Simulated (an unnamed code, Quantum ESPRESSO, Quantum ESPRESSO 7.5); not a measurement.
## The work function of Rh(100), 7 layers, level by level

Wanted: work functions and the surface dipole of Rh(100), 7 layers at several levels, with their cost.

Method: plane-wave DFT, PBE, GBRV ultrasoft pseudopotentials (geometry and cross-check by the unnamed code with PAW datasets; geometry under PBE), in Quantum ESPRESSO 7.5.

**What experiment says.**

“Anisotropic work function of elemental crystals” (2019, arxiv:1902.07811) quotes from earlier work for Rh (clean (100) face): work function (clean (100) face) 5.3 eV.

**1. The starting structure**

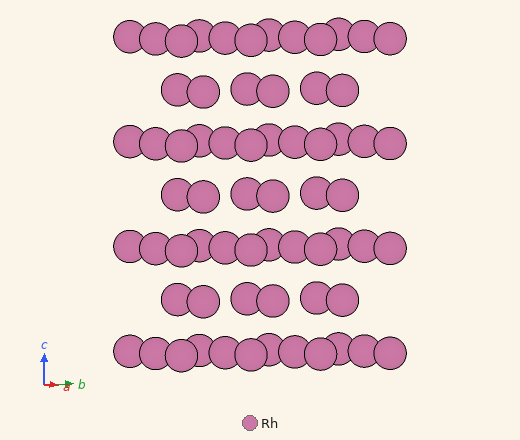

The cell as given, from the side, with the c axis up (rhodium pink). 2×3×1 cells are drawn. Some periodic images of atoms are drawn too.

The cell holds 7 atoms: 7 Rh. Cell: a = 2.687 Å, b = 2.687 Å, c = 27.400 Å, α = 90.0°, β = 90.0°, γ = 90.0°. It derives from Rh. Vacuum lies along c.

**2. Geometry from the unnamed code**

A relaxation in the unnamed code fixes the structure of this slab for the runs on it.

File input.yaml:

```yaml
crystal:
  lattice:
    - [2.6870057685, 0.0, 0.0]
    - [0.0, 2.6870057685, 0.0]
    - [0.0, 0.0, 27.4]
  atoms:
    - { symbol: Rh, position: [0.0, 0.0, 0.2919708029] }
    - { symbol: Rh, position: [0.5, 0.5, 0.3613138686] }
    - { symbol: Rh, position: [0.0, 0.0, 0.4306569343] }
    - { symbol: Rh, position: [0.5, 0.5, 0.5] }
    - { symbol: Rh, position: [0.0, 0.0, 0.5693430657] }
    - { symbol: Rh, position: [0.5, 0.5, 0.6386861314] }
    - { symbol: Rh, position: [0.0, 0.0, 0.7080291971] }
kpoints:
  mp_grid: { grid: [10, 10, 1] }
hamiltonian:
  xc: pbe
scf:
  occupations: { method: fermi_dirac, width: 0.1 }
  convergence: { dr2_threshold: 1.0e-08 }
efield:
  axis: 3
  dipole_correction: true
  ramp_position: 0.97
  ramp_width: 0.04
relax:
  f_tol: 0.01
  constraints: [{ sites: [2, 3, 4] }]
output:
  write_potential: true
  write_density: true
  volumetric_format: npy
```

The run is started by

```console
$ dft run input.yaml --threads 4 --pin off --max-ram 8192MiB --backend cpu --events-out ev --progress --plain --runs-dir out
```

Numbers of over 12 decimals in the logs are rounded to 6 here.

What it wrote:

```text
Engine: dft, aarch64-unknown-linux-gnu
Pseudopotentials: kind: paw
Pseudopotential: Rh, paw, valence charge 17, recommended cutoff 420 eV (normal), Rh.paw
Functional definition: PBE
  parameter kappa = 0.804
  parameter beta = 0.066725
  exchange = pbe_x(kappa = kappa, mu = beta*pi^2/3)
  correlation = pbe_c(beta = beta)
Crystal: 7 atoms, lattice volume = 197.828 Å³
Basis set: ecut = 420 eV, 3919 PW (Γ), exchange–correlation on 36×36×384 points (8 copies of the dense FFT grid, shifted against one another)
Bands: 72, of which v1, the nominal top of the filled ones, is band 60 counted from 1 (59 counted from 0)
Symmetry: 8 space group operations
k-points: 21 of 100
Non-local potential: Rh, projectors of the file, l = 0: 3, l = 1: 2, l = 2: 2, l = 3: 1
PAW form: soft (Blöchl's): semilocal exchange-correlation on the pseudo side does not see the compensation charge
PAW one-centre angular grid: Rh, 590 points (default); XC on 64 Gauss nodes
Initial density: superposition of atomic densities (neutral atoms: chi_scale 0, normalization atom), corrected by the library's trained network
Initial wavefunctions: pseudopotential atomic-orbital guess
Functional: x = pbe(κ = 0.804, μ = 0.219515), c = pbe(β = 0.066725)
SCF iter   1: F=—  HF=-44818.221933 eV  |F-HF|=—  |Δ(HF+E_count)|=         —  Δρ=5.82e-3  dr2=4.36e-1  ethr=1.77e-3  p=-0.000 e·Å  D=-1.30e-5 V/Å  ΔV_dip=0.00 eV  dr2_dipole=4.96e-6  V_vac-E_F(+/−)=4.74/4.74 eV  ⟨swp⟩=8.1  Hψ=6659  notcnv=0  defer=16
efield: sawtooth ramp at fractional position 0.9700 (set: `efield.ramp_position`, or a place that a band, a saddle search or an elastic batch's reference lends), width 0.0400; the density the first Hamiltonian is built on has a dipole p = -0.000 e·Å; the dipole correction subtracts the counter field D = -1.30e-5 V/Å, which shifts the + side's vacuum level by +0.00 eV against the − side's; the planar-averaged density in the ramp window peaks in size at 2.0e-5 e/Å³
preconditioner: auto → LDOS  [metal: Δε(μ)=0.046 eV  Ē_g=5.765 eV  σ=0.100 eV  W_gap=0.11  n_scr=48 (ndim 8)  ℏωp=21.0 eV  f_vac=0.468  D(μ)=9.61/eV (n_scr^D=84)  β→1.0]
SCF iter   2: F=—  HF=-44818.220885 eV  |F-HF|=—  |Δ(HF+E_count)|=   1.05e-3  Δρ=3.30e-3  dr2=2.27e-2  ethr=3.66e-4  p=-0.000 e·Å  D=-2.29e-5 V/Å  ΔV_dip=0.00 eV  dr2_dipole=4.35e-5  V_vac-E_F(+/−)=5.05/5.05 eV  ⟨swp⟩=2.2  Hψ=1878  notcnv=0  defer=25
SCF iter   3: F=—  HF=-44818.217867 eV  |F-HF|=—  |Δ(HF+E_count)|=   3.02e-3  Δρ=1.18e-3  dr2=4.46e-3  ethr=1.90e-5  p=0.000 e·Å  D=9.91e-6 V/Å  ΔV_dip=-0.00 eV  dr2_dipole=2.17e-6  V_vac-E_F(+/−)=5.00/5.00 eV  ⟨swp⟩=3.3  Hψ=3262  notcnv=0  defer=25
SCF iter   4: F=—  HF=-44818.217110 eV  |F-HF|=—  |Δ(HF+E_count)|=   7.58e-4  Δρ=2.05e-4  dr2=1.24e-4  ethr=3.75e-6  p=0.000 e·Å  D=2.52e-6 V/Å  ΔV_dip=-0.00 eV  dr2_dipole=1.30e-8  V_vac-E_F(+/−)=5.03/5.03 eV  ⟨swp⟩=2.0  Hψ=2163  notcnv=0  defer=25
SCF iter   5: F=—  HF=-44818.217128 eV  |F-HF|=—  |Δ(HF+E_count)|=   1.83e-5  Δρ=6.72e-5  dr2=3.74e-5  ethr=1.05e-7  p=0.000 e·Å  D=6.62e-7 V/Å  ΔV_dip=-0.00 eV  dr2_dipole=8.27e-9  V_vac-E_F(+/−)=5.04/5.04 eV  ⟨swp⟩=2.7  Hψ=2660  notcnv=0  defer=25
SCF iter   6: F=—  HF=-44818.216756 eV  |F-HF|=—  |Δ(HF+E_count)|=   3.72e-4  Δρ=3.55e-5  dr2=4.26e-6  ethr=3.14e-8  p=-0.000 e·Å  D=-3.20e-7 V/Å  ΔV_dip=0.00 eV  dr2_dipole=7.90e-9  V_vac-E_F(+/−)=5.05/5.05 eV  ⟨swp⟩=2.2  Hψ=2087  notcnv=0  defer=25
SCF iter   7: F=—  HF=-44818.216754 eV  |F-HF|=—  |Δ(HF+E_count)|=   1.73e-6  Δρ=1.47e-5  dr2=6.00e-7  ethr=3.58e-9  p=-0.000 e·Å  D=-3.82e-7 V/Å  ΔV_dip=0.00 eV  dr2_dipole=9.72e-10  V_vac-E_F(+/−)=5.05/5.05 eV  ⟨swp⟩=2.1  Hψ=2152  notcnv=0  defer=24
SCF iter   8: F=—  HF=-44818.216755 eV  |F-HF|=—  |Δ(HF+E_count)|=   8.83e-7  Δρ=5.57e-6  dr2=5.45e-8  ethr=5.04e-10  p=-0.000 e·Å  D=-2.82e-7 V/Å  ΔV_dip=0.00 eV  dr2_dipole=5.15e-11  V_vac-E_F(+/−)=5.05/5.05 eV  ⟨swp⟩=2.1  Hψ=2220  notcnv=0  defer=24
SCF iter   9: F=-44818.216755 eV  HF=-44818.216755 eV  |F-HF|=1.13e-8  |Δ(HF+E_count)|=   8.33e-8  Δρ=1.80e-6  dr2=9.77e-9  ethr=8.40e-12  p=-0.000 e·Å  D=-2.71e-7 V/Å  ΔV_dip=0.00 eV  dr2_dipole=7.46e-14  V_vac-E_F(+/−)=5.05/5.05 eV  ⟨swp⟩=10.8  Hψ=11337  notcnv=0
SCF 1 converged in 9 iterations: F = -44818.216755 eV  dr2 = 9.77e-9
  greatest PAW one-centre occupation: 1.000 electrons in one spin orbital (limit 2), on the Rh atom at site 2 (counted from 0), in its partial waves of l = 0
relax step   1: F+E_penalty+E_count = -44818.21675534 eV  Δ(F+E_penalty+E_count) = +0.000e0 eV  max|allowed force component| = 5.318e-1 eV/Å  Δτ_max = 0.0000 Å  (9 SCF iters, accepted)
Initial density: handed on by an earlier stage of this run
Initial wavefunctions: those handed on with the density
iter 1 solved again at ethr=1.28e-5 eV; its pass at ethr=3.10e-3 eV (dr2=1.52e-2 eV) is discarded
SCF iter   1: F=—  HF=-44818.240491 eV  |F-HF|=—  |Δ(HF+E_count)|=         —  Δρ=4.53e-3  dr2=1.59e-2  ethr=1.28e-5  p=-0.000 e·Å  D=-2.96e-6 V/Å  ΔV_dip=0.00 eV  dr2_dipole=1.08e-7  V_vac-E_F(+/−)=5.04/5.04 eV  ⟨swp⟩=2.7  Hψ=5156  notcnv=0  defer=23
efield: sawtooth ramp at fractional position 0.9700 (set: `efield.ramp_position`, or a place that a band, a saddle search or an elastic batch's reference lends), width 0.0400; the density the first Hamiltonian is built on has a dipole p = -0.000 e·Å; the dipole correction subtracts the counter field D = -2.96e-6 V/Å, which shifts the + side's vacuum level by +0.00 eV against the − side's; the planar-averaged density in the ramp window peaks in size at 1.0e-5 e/Å³
preconditioner: auto → LDOS  [metal: Δε(μ)=0.031 eV  Ē_g=5.811 eV  σ=0.100 eV  W_gap=0.08  n_scr=48 (ndim 8)  ℏωp=21.0 eV  f_vac=0.470  D(μ)=9.93/eV (n_scr^D=94)  β→1.0]
SCF iter   2: F=—  HF=-44818.240201 eV  |F-HF|=—  |Δ(HF+E_count)|=   2.90e-4  Δρ=1.32e-3  dr2=4.36e-3  ethr=1.28e-5  p=0.000 e·Å  D=1.04e-4 V/Å  ΔV_dip=-0.00 eV  dr2_dipole=5.71e-4  V_vac-E_F(+/−)=5.06/5.06 eV  ⟨swp⟩=2.0  Hψ=2580  notcnv=0  defer=23
SCF iter   3: F=—  HF=-44818.239568 eV  |F-HF|=—  |Δ(HF+E_count)|=   6.33e-4  Δρ=4.86e-4  dr2=6.66e-4  ethr=3.66e-6  p=0.000 e·Å  D=3.59e-5 V/Å  ΔV_dip=-0.00 eV  dr2_dipole=5.22e-5  V_vac-E_F(+/−)=5.07/5.07 eV  ⟨swp⟩=3.1  Hψ=2964  notcnv=0  defer=23
SCF iter   4: F=—  HF=-44818.239455 eV  |F-HF|=—  |Δ(HF+E_count)|=   1.13e-4  Δρ=1.56e-4  dr2=7.95e-5  ethr=5.60e-7  p=0.000 e·Å  D=1.20e-5 V/Å  ΔV_dip=-0.00 eV  dr2_dipole=2.56e-6  V_vac-E_F(+/−)=5.07/5.07 eV  ⟨swp⟩=2.5  Hψ=2585  notcnv=0  defer=23
SCF iter   5: F=—  HF=-44818.239087 eV  |F-HF|=—  |Δ(HF+E_count)|=   3.68e-4  Δρ=3.65e-5  dr2=8.89e-6  ethr=6.68e-8  p=0.000 e·Å  D=4.41e-6 V/Å  ΔV_dip=-0.00 eV  dr2_dipole=1.48e-7  V_vac-E_F(+/−)=5.07/5.07 eV  ⟨swp⟩=2.4  Hψ=2449  notcnv=0  defer=23
SCF iter   6: F=—  HF=-44818.239083 eV  |F-HF|=—  |Δ(HF+E_count)|=   3.92e-6  Δρ=1.67e-5  dr2=1.42e-6  ethr=7.47e-9  p=0.000 e·Å  D=5.89e-7 V/Å  ΔV_dip=-0.00 eV  dr2_dipole=2.69e-9  V_vac-E_F(+/−)=5.07/5.07 eV  ⟨swp⟩=2.1  Hψ=2242  notcnv=0  defer=23
SCF iter   7: F=—  HF=-44818.239083 eV  |F-HF|=—  |Δ(HF+E_count)|=   3.77e-8  Δρ=6.01e-6  dr2=2.95e-7  ethr=1.20e-9  p=-0.000 e·Å  D=-1.29e-6 V/Å  ΔV_dip=0.00 eV  dr2_dipole=5.62e-9  V_vac-E_F(+/−)=5.07/5.07 eV  ⟨swp⟩=2.0  Hψ=2106  notcnv=0  defer=23
SCF iter   8: F=-44818.239083 eV  HF=-44818.239083 eV  |F-HF|=1.44e-9  |Δ(HF+E_count)|=   6.35e-8  Δρ=1.35e-6  dr2=8.72e-9  ethr=8.40e-12  p=-0.000 e·Å  D=-2.36e-6 V/Å  ΔV_dip=0.00 eV  dr2_dipole=2.31e-10  V_vac-E_F(+/−)=5.07/5.07 eV  ⟨swp⟩=9.6  Hψ=12033  notcnv=0
SCF 2 converged in 8 iterations: F = -44818.239083 eV  dr2 = 8.72e-9
  greatest PAW one-centre occupation: 1.000 electrons in one spin orbital (limit 2), on the Rh atom at site 3 (counted from 0), in its partial waves of l = 0
relax step   2: F+E_penalty+E_count = -44818.23908301 eV  Δ(F+E_penalty+E_count) = -2.233e-2 eV  max|allowed force component| = 1.017e-1 eV/Å  Δτ_max = 0.0467 Å  (8 SCF iters, accepted)
SCF iter   1: F=—  HF=-44818.240370 eV  |F-HF|=—  |Δ(HF+E_count)|=         —  Δρ=7.21e-4  dr2=2.27e-3  ethr=3.06e-6  p=-0.000 e·Å  D=-2.00e-6 V/Å  ΔV_dip=0.00 eV  dr2_dipole=5.84e-10  V_vac-E_F(+/−)=5.08/5.08 eV  ⟨swp⟩=2.8  Hψ=3016  notcnv=0  defer=23
efield: sawtooth ramp at fractional position 0.9700 (set: `efield.ramp_position`, or a place that a band, a saddle search or an elastic batch's reference lends), width 0.0400; the density the first Hamiltonian is built on has a dipole p = -0.000 e·Å; the dipole correction subtracts the counter field D = -2.00e-6 V/Å, which shifts the + side's vacuum level by +0.00 eV against the − side's; the planar-averaged density in the ramp window peaks in size at 1.5e-5 e/Å³
preconditioner: auto → LDOS  [metal: Δε(μ)=0.041 eV  Ē_g=5.808 eV  σ=0.100 eV  W_gap=0.10  n_scr=48 (ndim 8)  ℏωp=21.0 eV  f_vac=0.469  D(μ)=9.90/eV (n_scr^D=94)  β→1.0]
SCF iter   2: F=—  HF=-44818.240335 eV  |F-HF|=—  |Δ(HF+E_count)|=   3.50e-5  Δρ=2.34e-4  dr2=8.53e-5  ethr=1.90e-6  p=-0.000 e·Å  D=-1.23e-5 V/Å  ΔV_dip=0.00 eV  dr2_dipole=5.56e-6  V_vac-E_F(+/−)=5.07/5.07 eV  ⟨swp⟩=1.4  Hψ=1751  notcnv=0  defer=23
SCF iter   3: F=—  HF=-44818.239968 eV  |F-HF|=—  |Δ(HF+E_count)|=   3.67e-4  Δρ=1.04e-4  dr2=2.81e-5  ethr=7.16e-8  p=-0.000 e·Å  D=-5.67e-6 V/Å  ΔV_dip=0.00 eV  dr2_dipole=3.97e-7  V_vac-E_F(+/−)=5.07/5.07 eV  ⟨swp⟩=3.0  Hψ=3021  notcnv=0  defer=23
SCF iter   4: F=—  HF=-44818.239964 eV  |F-HF|=—  |Δ(HF+E_count)|=   3.65e-6  Δρ=1.95e-5  dr2=1.50e-6  ethr=2.36e-8  p=-0.000 e·Å  D=-4.28e-6 V/Å  ΔV_dip=0.00 eV  dr2_dipole=9.18e-8  V_vac-E_F(+/−)=5.07/5.07 eV  ⟨swp⟩=2.1  Hψ=2187  notcnv=0  defer=23
SCF iter   5: F=—  HF=-44818.239960 eV  |F-HF|=—  |Δ(HF+E_count)|=   3.60e-6  Δρ=6.34e-6  dr2=1.06e-7  ethr=1.26e-9  p=-0.000 e·Å  D=-3.37e-6 V/Å  ΔV_dip=0.00 eV  dr2_dipole=1.47e-8  V_vac-E_F(+/−)=5.07/5.07 eV  ⟨swp⟩=3.2  Hψ=3002  notcnv=0  defer=23
SCF iter   6: F=—  HF=-44818.239961 eV  |F-HF|=—  |Δ(HF+E_count)|=   2.07e-7  Δρ=2.28e-6  dr2=1.88e-8  ethr=8.40e-12  p=-0.000 e·Å  D=-2.76e-6 V/Å  ΔV_dip=0.00 eV  dr2_dipole=9.05e-10  V_vac-E_F(+/−)=5.07/5.07 eV  ⟨swp⟩=10.7  Hψ=11305  notcnv=0
SCF iter   7: F=-44818.239961 eV  HF=-44818.239961 eV  |F-HF|=2.26e-9  |Δ(HF+E_count)|=   4.35e-8  Δρ=7.55e-7  dr2=2.88e-9  ethr=8.40e-12  p=-0.000 e·Å  D=-2.43e-6 V/Å  ΔV_dip=0.00 eV  dr2_dipole=1.37e-11  V_vac-E_F(+/−)=5.07/5.07 eV  ⟨swp⟩=9.9  Hψ=10113  notcnv=0
SCF 3 converged in 7 iterations: F = -44818.239961 eV  dr2 = 2.88e-9
relax step   3: F+E_penalty+E_count = -44818.23996069 eV  Δ(F+E_penalty+E_count) = -8.777e-4 eV  max|allowed force component| = 3.561e-3 eV/Å  Δτ_max = 0.0056 Å  (7 SCF iters, accepted)
NSCF: frozen V_eff on 21 k-points
the band table was solved once a step of the walk had ended and its energy, with any forces and stress, was formed, with the checks that follow a solve (7506 applications of the Hamiltonian). They found nothing against the state; the energy, forces and stress were not computed again (output.eigenvalues in the input reference)
WARN: The output density's exchange-correlation potential varies sharply where the density is thin. Do not read a vacuum level from v_tot or v_xc, or from such a field of the output density. On a cell that repeats whose density bears no net charge and no dipole along the vacuum's axis use v_es (v_loc + v_h of the components); under efield.dipole_correction with no amplitude use v_es + v_field, which holds any externa [...]
SCF converged after 7 iterations
Free energy (F): -44818.239961 eV
Harris-Foulkes:  -44818.239961 eV  (|F-HF|=2.26e-9)
Internal energy: -44817.902135 eV  (E = F + TS)
E sigma→0 (E₀):  -44818.071048 eV
Entropy (-TS):   -0.337826 eV (-48.261 meV/atom)
Fermi energy:    8.294117 eV
Dipole field:    D = -0.000007 V/Å  (p = -0.000008 e·Å, saw-weighted, corrected)
Work function:   Φ+ = 5.0702 eV   Φ− = 5.0701 eV
Levels:          The Fermi level and band energies are counted from a zero that moves with the ramp; work functions are not
--- Per-component energies (eV) ---
  E_band       = -2249.527736
  E_kinetic    = 4010.281754
  E_local      = -227092.819326  (includes V_loc(G=0)·N_el)
  E_nonlocal   = 2486.444417
  E_hartree    = 111096.089814
  E_xc         = -1550.110552
  E_vxc        = -1945.524166  (∫ρ·V_xc dr)
  E_paw        = -25109.922194  (= ΣΔE_a)
  E_vpaw       = -1900.076827  (= ΣTr[D̂ρ^β])
  E_aug_tail   = 0.005976  (compensation charges beyond the density's cutoff)
  E_efield     = 0.000000  (sawtooth field / dipole correction)
  E_vefield    = 0.000243  (∫n·V_field dr)
  E_ewald      = 91342.127977
  E_smearing   = -0.337826  (= −TS)
  E_closure    = -0.000000  (closes the sum)
  Σ components = -44818.239961   (vs F -44818.239961, Δ=0.00e0)
--- Forces (eV/Å), atoms counted from 1 ---
  atom   1  Rh     0.00000000     0.00000000     0.00356120
  atom   2  Rh     0.00000000     0.00000000     0.00109975
  atom   3  Rh    -0.00000000     0.00000000    -0.31909752
  atom   4  Rh    -0.00000000     0.00000000    -0.00000035
  atom   5  Rh     0.00000000     0.00000000     0.31909597
  atom   6  Rh    -0.00000000     0.00000000    -0.00110071
  atom   7  Rh     0.00000000     0.00000000    -0.00355821
  max |Σ_I F_I| component: 1.39e-7 eV/Å
--- Band table (eV; the first three rows and the last of 21) ---
  k-point 0: bands = [... 56 lower, 7.6085, 7.8465, 8.0738, 8.0738, 8.2235, 8.5927, 8.7671, 8.7671, ... 8 higher]
  k-point 1: bands = [... 56 lower, 7.4597, 7.7340, 7.8084, 7.8838, 8.2526, 8.2798, 8.4311, 8.4638, ... 8 higher]
  k-point 2: bands = [... 56 lower, 7.3882, 7.4630, 7.5017, 7.5760, 8.0678, 8.0811, 8.2509, 8.5524, ... 8 higher]
  k-point 20: bands = [... 56 lower, 9.2741, 9.2986, 9.2987, 9.3195, 9.3212, 9.7923, 9.7923, 12.2769, ... 8 higher]
--- Relaxed structure (3 steps of the walk, 3 accepted, 0 SCFs on fresh bases) ---
  F+E_penalty+E_count = -44818.23996069 eV   max|allowed force component| = 3.561e-3 eV/Å
  atoms:
    - { symbol: Rh, position: [0, 0.0, 0.292134] }
    - { symbol: Rh, position: [0.5, 0.5, 0.359815] }
    - { symbol: Rh, position: [0.0, 0.0, 0.430657] }
    - { symbol: Rh, position: [0.5, 0.5, 0.5] }
    - { symbol: Rh, position: [0.0, 0.0, 0.5693430657] }
    - { symbol: Rh, position: [0.5, 0.5, 0.640185] }
    - { symbol: Rh, position: [0, 0.0, 0.707866] }
```

Wall time 29 s (4 threads of Arm Neoverse V1, shared host); peak memory 0.68 GiB.

Relaxation path:

| step | energy less that of the first step (eV) | largest force component (eV/Å) |
| --- | --- | --- |
| 1 | 0.0000 | 0.5318 |
| 2 | -0.0223 | 0.1017 |
| 3 | -0.0232 | 0.0036 |

Forces are held to the 8 operations that the run works with; a distortion that breaks them can't arise in this run.

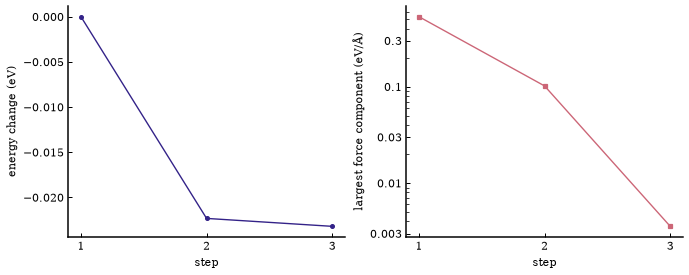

Energy and largest force along the relaxation.

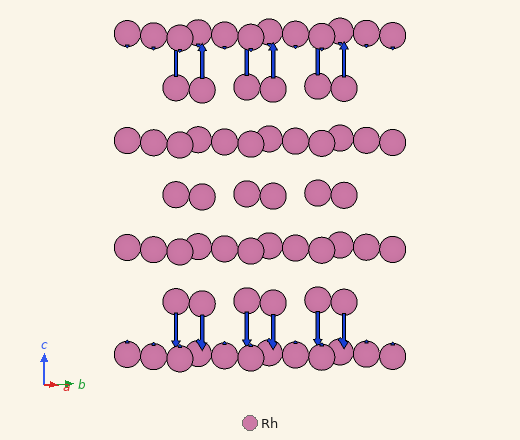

Displacements in the relaxation, exaggerated; the longest in the cell stands for 0.04 Å. 2×3×1 cells are drawn. Some periodic images of atoms are drawn too.

The atoms that moved most (Å):

| atom | dx | dy | dz | length |
| --- | --- | --- | --- | --- |
| Rh2 | 0.000 | 0.000 | -0.041 | 0.041 |
| Rh6 | 0.000 | 0.000 | 0.041 | 0.041 |

The relaxation lowers the energy by 3 meV an atom. Held were the atoms numbered 3, 4 and 5; the forces quoted are those on the free ones.

Numbers from this step:

* free energy: -44818.2400 eV
* energy at zero smearing: -44818.0710 eV
* smearing term TS: 0.3378 eV
* Fermi energy: 8.294 eV
* symmetry operations: 8
* work function of the upper face: 5.070 eV
* work function of the lower face: 5.070 eV
* dipole along the normal: -8.14e-6 e·Å

(Part 1 of 5 ends here.)

[Logs are printed without paths, hosts, clocks, repeated set-up lines and the standing remarks that a program may print on its own settings, such as how far it seeks lower states.]

[Hosts, paths, dates, database ids (printed as entryN), source tags and the programs' standing remarks are cut or masked in the printed files.]

[Maps of the electrostatic potential energy from the unnamed code leave out the sawtooth potential of an applied field or a dipole correction, so their vacuum need not be flat; planar profiles and work functions include it.]
